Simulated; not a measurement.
# La2S3: the cell at several levels of theory, part 2 of 2

Plane waves. The steps go on from the part before.

## Step 3: Relaxing with r2SCAN

Start: the result of step 2.

Input file input.yaml:

```yaml
crystal:
  lattice:
    - [7.6229293095, 0.0, 0.0]
    - [0.0, 4.162511146, 0.0]
    - [0.0, 0.0, 15.8957538301]
  atoms:
    - { symbol: La, position: [0.1464926978, 0.25, 0.7950035766] }
    - { symbol: La, position: [0.8535073022, 0.75, 0.2049964234] }
    - { symbol: La, position: [0.6464926978, 0.25, 0.7049964234] }
    - { symbol: La, position: [0.3535073022, 0.75, 0.2950035766] }
    - { symbol: La, position: [0.7640665698, 0.25, 0.4560470483] }
    - { symbol: La, position: [0.2359334302, 0.75, 0.5439529517] }
    - { symbol: La, position: [0.2640665698, 0.25, 0.0439529517] }
    - { symbol: La, position: [0.7359334302, 0.75, 0.9560470483] }
    - { symbol: S, position: [0.3712349371, 0.25, 0.4326049567] }
    - { symbol: S, position: [0.6287650629, 0.75, 0.5673950433] }
    - { symbol: S, position: [0.8712349371, 0.25, 0.0673950433] }
    - { symbol: S, position: [0.1287650629, 0.75, 0.9326049567] }
    - { symbol: S, position: [0.1453411494, 0.25, 0.2195663817] }
    - { symbol: S, position: [0.8546588506, 0.75, 0.7804336183] }
    - { symbol: S, position: [0.6453411494, 0.25, 0.2804336183] }
    - { symbol: S, position: [0.3546588506, 0.75, 0.7195663817] }
    - { symbol: S, position: [0.4881071512, 0.75, 0.1094214867] }
    - { symbol: S, position: [0.5118928488, 0.25, 0.8905785133] }
    - { symbol: S, position: [0.9881071512, 0.75, 0.3905785133] }
    - { symbol: S, position: [0.0118928488, 0.25, 0.6094214867] }
kpoints:
  mp_grid: { grid: [4, 6, 2] }
hamiltonian:
  xc: r2scan
scf:
  occupations: { method: fermi_dirac, width: 0.02 }
relax:
  f_tol: 0.005
  cell: {}
output:
  write_density: true
  write_potential: true
  elf: true
  volumetric_format: npy
```

Log:

```text
Engine: dft, x86_64-unknown-linux-gnu
Pseudopotentials: kind: paw
Pseudopotential: La, paw, valence charge 11, recommended cutoff 500 eV (meta_gga), La.paw
Pseudopotential: S, paw, valence charge 6, recommended cutoff 500 eV (meta_gga), S.paw
Functional definition: r2SCAN
  parameter k0 = 0.174
  parameter k1 = 0.065
  parameter a1 = 4.9479
  exchange = r2scan_x(k0 = k0, k1 = k1, a1 = a1)
  correlation = r2scan_c
Crystal: 20 atoms, lattice volume = 504.381 Å³
Basis set: ecut = 500 eV, 12837 PW (Γ), exchange–correlation on 240×128×480 points (64 copies of the dense FFT grid, shifted against one another)
Bands: 100, of which v1, the nominal top of the filled ones, is band 80 counted from 1 (79 counted from 0)
Symmetry: 8 space group operations
Space group: Pnma (ITA 62), of the structure as read, at distance tolerance 8.0e-5 Å
k-points: 24 of 48
Non-local potential: La, projectors of the file, l = 0: 3, l = 1: 2, l = 2: 2, l = 3: 3
Non-local potential: S, projectors of the file, l = 0: 2, l = 1: 2, l = 2: 2
PAW form: soft (Blöchl's): semilocal exchange-correlation on the pseudo side does not see the compensation charge
PAW frozen core: La, regenerated for the run's functional (the file was generated under x = pbe(κ = 0.804, μ = 0.2195149727645171), c = pbe(β = 0.06672455060314922))
PAW frozen core: S, regenerated for the run's functional (the file was generated under x = pbe(κ = 0.804, μ = 0.2195149727645171), c = pbe(β = 0.06672455060314922))
PAW one-centre angular grid: La, 974 points (default); XC on 160 Gauss nodes
PAW one-centre angular grid: S, 302 points (default); XC on 160 Gauss nodes
Initial density: superposition of atomic densities (neutral atoms: chi_scale 0, normalization atom), corrected by the library's trained network
Initial wavefunctions: pseudopotential atomic-orbital guess
Functional: x = r2scan, c = r2scan; τ floored in thin density (d = 2e-4 eV/Å³)
SCF iter   1: F=—  HF=-61037.247791 eV  |F-HF|=—  |Δ(HF+E_count)|=         —  Δρ=8.46e-3  dr2=5.63e-1  dr2_τ=9.79e-2  ethr=1.77e-3  ⟨swp⟩=8.2  Hψ=11583  notcnv=0  defer=71
preconditioner: auto → Resta (q_TF=auto, 2.253 Å⁻¹)  ε∞=3.9  [insulator: Δε(μ)=1.446 eV  Ē_g=11.580 eV  σ=0.020 eV  W_gap=1.00  n_scr=96 (ndim 8)  ℏωp=19.8 eV  f_vac=0.001  D(μ)=0.00/eV (n_scr^D=0)  ε∞_Penn≈3.9]
SCF iter   2: F=—  HF=-61037.551483 eV  |F-HF|=—  |Δ(HF+E_count)|=   3.04e-1  Δρ=3.90e-3  dr2=8.70e-2  dr2_τ=5.04e-3  ethr=3.52e-4  ⟨swp⟩=4.5  Hψ=5012  notcnv=0  defer=364
SCF iter   3: F=—  HF=-61037.543303 eV  |F-HF|=—  |Δ(HF+E_count)|=   8.18e-3  Δρ=1.11e-3  dr2=4.21e-3  dr2_τ=1.74e-4  ethr=5.43e-5  ⟨swp⟩=4.8  Hψ=4217  notcnv=0  defer=364
SCF iter   4: F=—  HF=-61037.545184 eV  |F-HF|=—  |Δ(HF+E_count)|=   1.88e-3  Δρ=2.73e-4  dr2=6.43e-4  dr2_τ=2.37e-5  ethr=2.63e-6  ⟨swp⟩=3.2  Hψ=4077  notcnv=0  defer=364
SCF iter   5: F=—  HF=-61037.545008 eV  |F-HF|=—  |Δ(HF+E_count)|=   1.75e-4  Δρ=9.32e-5  dr2=6.82e-5  dr2_τ=9.76e-7  ethr=4.02e-7  ⟨swp⟩=2.0  Hψ=2942  notcnv=0  defer=364
SCF iter   6: F=—  HF=-61037.544952 eV  |F-HF|=—  |Δ(HF+E_count)|=   5.60e-5  Δρ=2.84e-5  dr2=7.22e-6  dr2_τ=3.59e-7  ethr=4.26e-8  ⟨swp⟩=2.9  Hψ=4316  notcnv=0  defer=364
SCF iter   7: F=—  HF=-61037.544951 eV  |F-HF|=—  |Δ(HF+E_count)|=   9.58e-7  Δρ=1.03e-5  dr2=7.09e-7  dr2_τ=1.39e-8  ethr=4.51e-9  ⟨swp⟩=2.0  Hψ=2899  notcnv=0  defer=364
SCF iter   8: F=-61037.544951 eV  HF=-61037.544951 eV  |F-HF|=5.68e-9  |Δ(HF+E_count)|=   6.52e-8  Δρ=2.38e-6  dr2=3.76e-8  dr2_τ=1.40e-9  ethr=6.25e-11  ⟨swp⟩=9.7  Hψ=19031  notcnv=0
SCF 1 converged in 8 iterations: F = -61037.544951 eV  dr2 = 3.76e-8
relax step   1: F+E_penalty+E_count = -61037.54495143 eV  Δ(F+E_penalty+E_count) = +0.000e0 eV  max|allowed force component| = 2.473e-2 eV/Å  Δτ_max = 0.0000 Å  P = +0.162 GPa  Ω = 504.381 Å³  (8 SCF iters, dr2 threshold 1.00e-7 eV, accepted)
[... 13 lines left out ...]
relax step   2: F+E_penalty+E_count = -61037.54301901 eV  Δ(F+E_penalty+E_count) = +1.932e-3 eV  max|allowed force component| = 5.108e-2 eV/Å  Δτ_max = 0.0199 Å  P = -0.183 GPa  Ω = 506.611 Å³  energy of the carried Pulay correction = -3.793e-4 eV  (6 SCF iters, dr2 threshold 1.22e-7 eV, rejected (line search))
[... 13 lines left out ...]
relax step   3: F+E_penalty+E_count = -61037.54613506 eV  Δ(F+E_penalty+E_count) = -1.184e-3 eV  max|allowed force component| = 4.094e-3 eV/Å  Δτ_max = 0.0072 Å  P = -0.009 GPa  Ω = 505.527 Å³  energy of the carried Pulay correction = -1.953e-4 eV  (8 SCF iters, accepted)
[... 9 lines left out ...]
relax step   4: F+E_penalty+E_count = -61037.54632844 eV  Δ(F+E_penalty+E_count) = -1.934e-4 eV  max|allowed force component| = 4.090e-3 eV/Å  Δτ_max = 0.0000 Å  P = -0.009 GPa  Ω = 505.527 Å³  stress off target by 2.03e-2 GPa  SCF on the basis re-selected at this cell (its energy is not comparable with the rows above)  (4 SCF iters)
basis re-selected at this cell: Δ(F+E_penalty+E_count) = -1.934e-4 eV, ΔP = +0.000 GPa vs the last step (what re-selecting the basis moved, of the pressure what is left beyond the Pulay correction that the steps carried, after the strain that the cell walked since its last selection, with what the two solves' SCF thresholds leave and, on support functions, any second-order correction that the steps lacked; it is no measure of the basis error at this ecutwfc). This SCF's stress stands 2.03e-2 GPa from its target on what of the cell is left free (relax.cell.stress_tol is 5.00e-2 GPa) and its largest allowed force component is 4.09e-3 eV/Å (relax.f_tol is 5.00e-3 eV/Å): within both
SCF converged after 4 iterations
Free energy (F): -61037.546328 eV
Harris-Foulkes:  -61037.546328 eV  (|F-HF|=2.55e-10)
Internal energy: -61037.546328 eV  (E = F + TS)
E sigma→0 (E₀):  -61037.546328 eV
Fermi energy:    8.872045 eV
--- Per-component energies (eV) ---
  E_band       = -378.716105
  E_kinetic    = 2815.539345
  E_local      = -3814.352503  (includes V_loc(G=0)·N_el)
  E_nonlocal   = 1095.269755
  E_hartree    = 1203.182959
  E_xc         = -2168.794991
  E_vxc        = -2427.661443  (∫ρ·V_xc dr)
  E_paw        = -50819.928470  (= ΣΔE_a)
  E_vpaw       = -570.481760  (= ΣTr[D̂ρ^β])
  E_aug_tail   = 0.000013  (compensation charges beyond the density's cutoff)
  E_vtau       = 116.604568  (kinetic-family band-sum trace: ∫τ·v_τ [+ j·A + Jᵃ·Aᵃ] dr)
  E_ewald      = -9347.693334
  E_core_change = -0.769102  (= ΣΔE_core)
  E_smearing   = -0.000000  (= −TS)
  E_closure    = 0.000000  (closes the sum)
  Σ components = -61037.546328   (vs F -61037.546328, Δ=0.00e0)
--- Forces (eV/Å), atoms counted from 1 ---
  atom   1  La     0.00320497    -0.00000000     0.00405937
  atom   2  La    -0.00320497     0.00000000    -0.00405937
  atom   3  La     0.00320497    -0.00000000    -0.00405937
  atom   4  La    -0.00320497     0.00000000     0.00405937
  atom   5  La     0.00370596     0.00000000    -0.00139465
  atom   6  La    -0.00370596    -0.00000000     0.00139465
  atom   7  La     0.00370596     0.00000000     0.00139465
  atom   8  La    -0.00370596    -0.00000000    -0.00139465
  atom   9  S      0.00067442     0.00000000    -0.00409027
  atom  10  S     -0.00067442    -0.00000000     0.00409027
  atom  11  S      0.00067442     0.00000000     0.00409027
  atom  12  S     -0.00067442    -0.00000000    -0.00409027
  atom  13  S      0.00216087     0.00000000     0.00060979
  atom  14  S     -0.00216087    -0.00000000    -0.00060979
  atom  15  S      0.00216087     0.00000000    -0.00060979
  atom  16  S     -0.00216087    -0.00000000     0.00060979
  atom  17  S     -0.00134792    -0.00000000    -0.00365085
  atom  18  S      0.00134792     0.00000000     0.00365085
  atom  19  S     -0.00134792    -0.00000000     0.00365085
  atom  20  S      0.00134792     0.00000000    -0.00365085
  max |Σ_I F_I| component: 2.17e-18 eV/Å
--- Stress (GPa, compression-positive) ---
       -0.011495      -0.000000      -0.000000
       -0.000000      -0.020255      -0.000000
       -0.000000      -0.000000       0.003499
  P = ⅓ Tr σ = -0.0094 GPa (-0.094 kbar)
--- Band table (eV; the first three rows and the last of 24) ---
  k-point 0: bands = ["-24.5963", "-24.5956", "-24.5661", "-24.5661", "-24.1981", "-24.1976", "-24.1804", "-24.1802", "-8.4489", "-8.4481", "-8.2219", "-8.1599", "-8.0607", "-8.0305", "-7.8653", "-7.8436", "-7.8289", "-7.7623", "-7.7515", "-7.7452", "-7.7380", "-7.6720", "-7.6714", "-7.6143", "-7.5494", "-7.5326", "-7.4527", "-7.4442", "-7.4389", "-7.4388", "-7.3929", "-7.3918", "-4.1410", "-3.7177", "-3.4896", "-3.1740", "-3.1190", "-3.0090", "-2.9687", "-2.8987", "-2.8492", "-2.6802", "-2.5861", "-2.5132", "4.4930", "4.6045", "4.9537", "5.2066", "5.2777", "5.5531", "5.5701", "5.5942", "5.7582", "5.7827", "5.8856", "5.9550", "6.0887", "6.1832", "6.2582", "6.3150", "6.3397", "6.4192", "6.4537", "6.4892", "6.5267", "6.7495", "6.8269", "6.9171", "6.9819", "7.0123", "7.0296", "7.2592", "7.2935", "7.3823", "7.4247", "7.6830", "7.7161", "7.7165", "8.1669", "8.1943", "9.5411", "10.2145", "10.5095", "10.9530", "11.1230", "11.1534", "11.2468", "11.3121", "11.4027", "11.4896", "11.5454", "11.5564", "11.5673", "11.6089", "11.6109", "11.6122", "11.6720", "11.6755", "11.6949", "11.7005"]
[... 3 lines left out ...]
--- Relaxed structure (3 steps of the walk, 2 accepted, 1 SCFs on fresh bases) ---
  F+E_penalty+E_count = -61037.54632844 eV   max|allowed force component| = 4.090e-3 eV/Å   (the final SCF, on the basis selected at the relaxed cell)
  cell:  # Å, volume = 505.5270 Å³
    - [7.6299346973977045, -3.688696273164945e-34, -9.221740682912363e-35]
    - [-2.014217727576547e-34, 4.163094739484152, 3.124695571710762e-19]
    - [-1.9229683738233174e-34, 1.1932554619018395e-18, 15.915020988848674]
  atoms:
    - { symbol: La, position: [0.14591999185966345, 0.25, 0.7952786135313947] }
    - { symbol: La, position: [0.8540800081403366, 0.75, 0.20472138646860516] }
    - { symbol: La, position: [0.6459199918596634, 0.25, 0.7047213864686052] }
    - { symbol: La, position: [0.3540800081403365, 0.75, 0.29527861353139473] }
    - { symbol: La, position: [0.7642518964449542, 0.25, 0.4559236218066475] }
    - { symbol: La, position: [0.23574810355504563, 0.75, 0.5440763781933523] }
    - { symbol: La, position: [0.2642518964449543, 0.25, 0.04407637819335235] }
    - { symbol: La, position: [0.7357481035550456, 0.75, 0.9559236218066477] }
    - { symbol: S, position: [0.37149032441497715, 0.25, 0.4328707971287039] }
    - { symbol: S, position: [0.6285096755850228, 0.75, 0.567129202871296] }
    - { symbol: S, position: [0.8714903244149772, 0.25, 0.06712920287129602] }
    - { symbol: S, position: [0.1285096755850228, 0.75, 0.9328707971287039] }
    - { symbol: S, position: [0.14628512230570964, 0.25, 0.21960604282572255] }
    - { symbol: S, position: [0.8537148776942904, 0.75, 0.7803939571742775] }
    - { symbol: S, position: [0.6462851223057096, 0.25, 0.2803939571742775] }
    - { symbol: S, position: [0.3537148776942904, 0.75, 0.7196060428257225] }
    - { symbol: S, position: [0.4883253201952586, 0.75, 0.10939002416205137] }
    - { symbol: S, position: [0.5116746798047414, 0.25, 0.8906099758379485] }
    - { symbol: S, position: [0.9883253201952588, 0.75, 0.39060997583794854] }
    - { symbol: S, position: [0.011674679804741357, 0.25, 0.6093900241620512] }
```

Run time: 19 s. Hardware: 1 × NVIDIA H100 80GB HBM3 with 2 threads of AMD EPYC 7R13 (Zen 3), shared host; peak host memory 1.8 GiB.

Ionic steps:

```csv
step,energy change (meV/atom),largest force (eV/Å),pressure (GPa),volume (Å³/atom)
1,0.0,0.0247,0.16,25.219
2*,0.1,0.0511,-0.18,25.331
3,-0.1,0.0041,-0.01,25.276
4,-0.1,0.0041,-0.01,25.276
```

A star marks a trial step that the optimiser took back.

The table lists every geometry solved, with passes on a fresh basis, whose energies don't compare exactly with the rows above.

|  | before | after | change |
| --- | --- | --- | --- |
| a (Å) | 7.623 | 7.630 | +0.09 % |
| b (Å) | 4.163 | 4.163 | +0.01 % |
| c (Å) | 15.896 | 15.915 | +0.12 % |
| volume (Å³/atom) | 25.219 | 25.276 | +0.23 % |
| shortest distance (Å) | 2.879 | 2.880 | +0.06 % |
| space group | Pnma | Pnma | same |

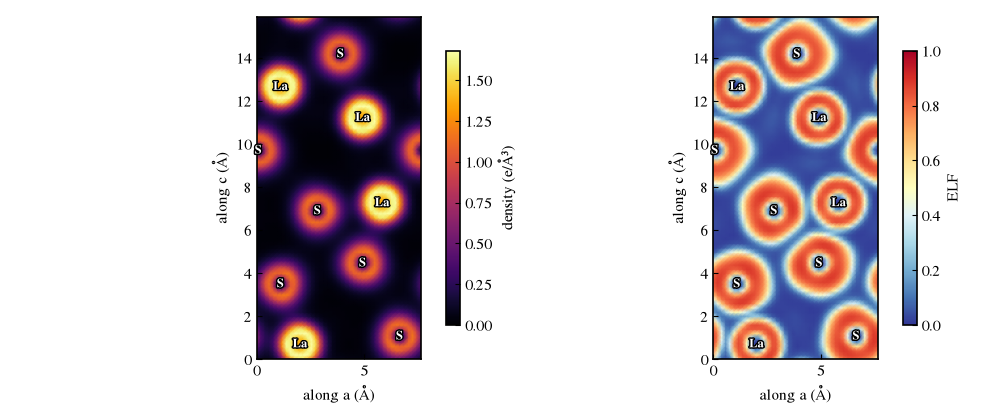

Density (left) and ELF (right) in a lattice plane of the grid's cell (edges 7.63 and 15.92 Å, at 0.250 of the third edge), which holds La and S. Only atoms in the plane are labelled. Both are smooth fields of the valence electrons: close to the nuclei they are not physical.

The highest ELF values outside the cores: 0.89 in the shell around S, 0.9 Å from S.

## Step 4: The cells side by side

The summary covers parts 1 to 2.

| level | a (Å) | b (Å) | c (Å) | volume (Å³/atom) | space group | SCF geometries |
| --- | --- | --- | --- | --- | --- | --- |
| PBE | 7.623 | 4.163 | 15.896 | 25.219 | Pnma | 4 |
| r2SCAN | 7.630 | 4.163 | 15.915 | 25.276 | Pnma | 4 |

In words: From the start to the first minimum the volume moved by +0.0 %. The volume runs from PBE (least) to r2SCAN (most), a spread of 0.2 %, or 0.1 % in length if all axes shared it alike.
